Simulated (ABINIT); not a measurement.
# The band structure of GaN

GaN in the cubic space group F4̄3m, with a = 4.507 Å. The bands below were taken from an LDA calculation by ABINIT (a plane-wave cutoff of 1225 eV). Dots are the computed points. Zero is the top of the valence band.

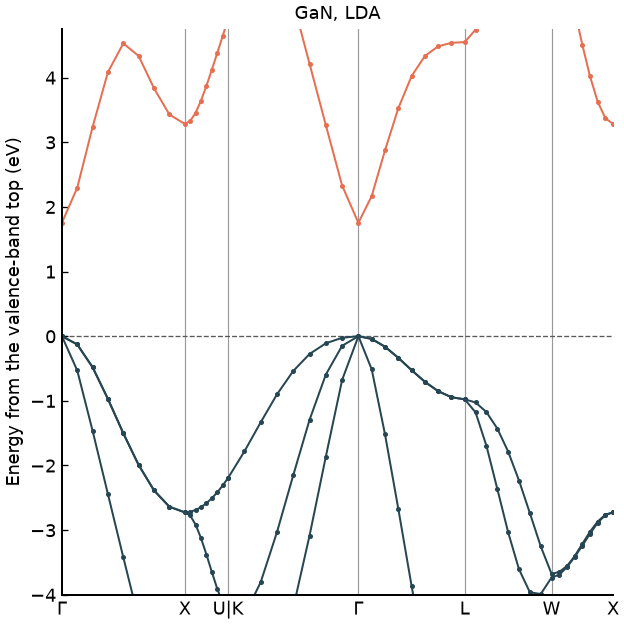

Both band edges lie at Γ on this path. The gap is 1.75 eV and direct on this path, to within 0.01 eV. LDA as a rule gives too small a gap, so the measured one is probably larger.

Measured cost of this study's runs, whether or not they are used above (ABINIT, LDA, GaN, 2 atoms, cutoff 45 Ha), all on 8 MPI ranks of Arm Neoverse V2, shared host:

| run | k-mesh | wall time |
| --- | --- | --- |
| SCF | 8×8×8 | 7 s |
| bands | – | 5.9 s |

Each time is that of one step. Some steps read the files of earlier runs, which need not all be listed here.
